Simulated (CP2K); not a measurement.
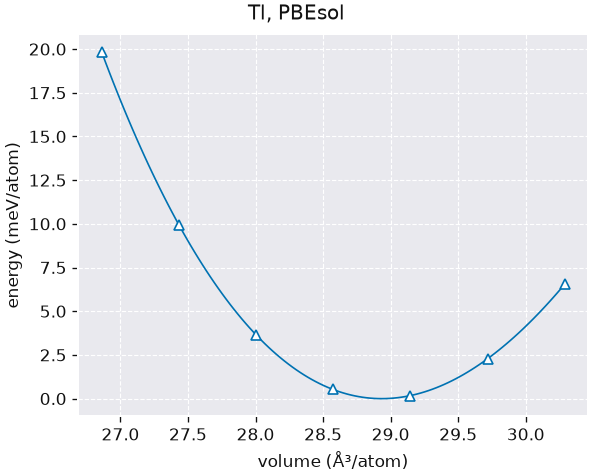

The plot gives the computed energy against volume for Tl, space group P6_3/mmc (No. 194).

Cell as given: a = 3.456 Å, b = 3.456 Å, c = 5.525 Å, α = 90.00°, β = 90.00°, γ = 120.00°; 2 atoms.

Computed with CP2K 2026.2: DFT in Gaussian orbitals with a plane-wave density, no spin polarisation; energies at scaled volumes of the given cell, shape and fractions fixed, counted from the fit's minimum, third-order Birch-Murnaghan fit. Level: PBEsol.

```json
{"setting": "k mesh", "value": "9×9×5"}
{"setting": "occupations", "value": "Fermi–Dirac"}
{"setting": "smearing width", "value": "0.05 eV"}
{"setting": "potentials", "value": "GTH PBE with UZH TZVP basis"}
{"setting": "density cutoff", "value": "6123 eV"}
{"setting": "program settings", "value": "ngrids 4, basis sets Tl TZVP-MOLOPT-PBE-GTH-q13, cutoff ry 450 Ry, rel cutoff ry 60 Ry"}
```

What equilibrium volume and bulk modulus follow from the curve?

Answer. A third-order Birch–Murnaghan fit gives V0 = 28.93 Å³/atom, B0 = 36.5 GPa and B′ = 5.4.

Caveats: spin-orbit coupling left out, heavy elements; shape and atomic fractions are frozen while scaling, which makes layered, chain and framework solids too stiff.

The PBEsol equation of state behind this (2 atoms in its input) needed 7.6 min of wall time on one thread of Arm Neoverse V2. The host was shared with other jobs.
